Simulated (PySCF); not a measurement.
System: Ag, space group Fm-3m (No. 225).

Starting cell:
```
CELL_PARAMETERS angstrom
0.00000 2.04275 2.04275
2.04275 0.00000 2.04275
2.04275 2.04275 0.00000
ATOMIC_POSITIONS crystal
Ag 0.00000 0.00000 0.00000
```

Method: periodic DFT in Gaussian orbitals, no spin polarisation; energies at scaled volumes of the given cell, shape and fractions fixed, counted from the fit's minimum, third-order Birch-Murnaghan fit (PySCF 2.14.0). Level: PBEsol.

k mesh 6×6×6; occupations Fermi–Dirac; smearing width 0.05 eV; potentials DZVP MOLOPT SR/GTH PBE; density cutoff 77 Ha; program settings basis Ag DZVP-MOLOPT-SR-GTH-q11.

What does the calculation give for the energy against volume? The volume takes the values 16.03, 16.37, 16.71, 17.05, 17.39, 17.73, 18.07 Å³/atom.

A third-order Birch–Murnaghan fit gives V0 = 17.07 Å³/atom, B0 = 115 GPa and B′ = 5.9. The energy is 26.78 meV/atom at volume 16.03 Å³/atom and 18.28 meV/atom at 18.07 Å³/atom; the lowest computed point is at volume 17.05 Å³/atom (0.00 meV/atom), in a single well.

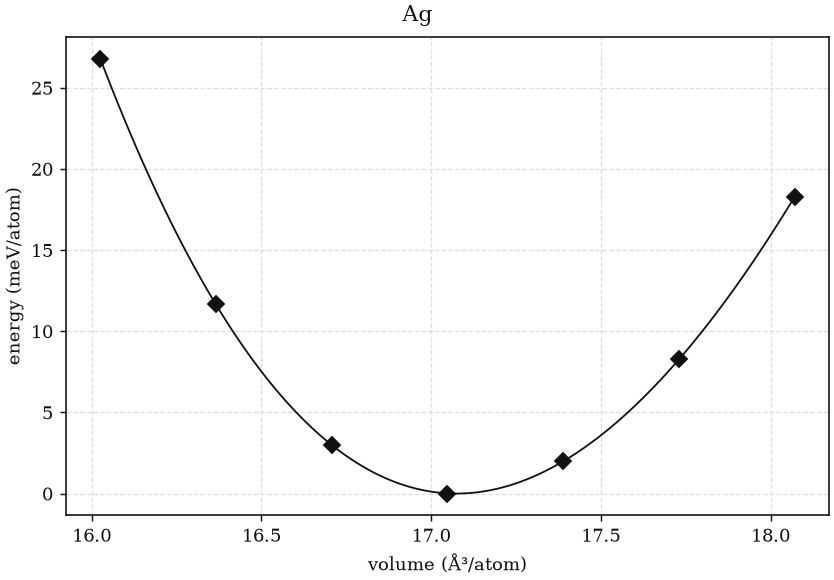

Keep in mind: coarse k mesh.

Timing: the PySCF run behind this needed 4.3 min of wall time on 4 threads of Arm Neoverse V2. The host was shared, so the time is rough.
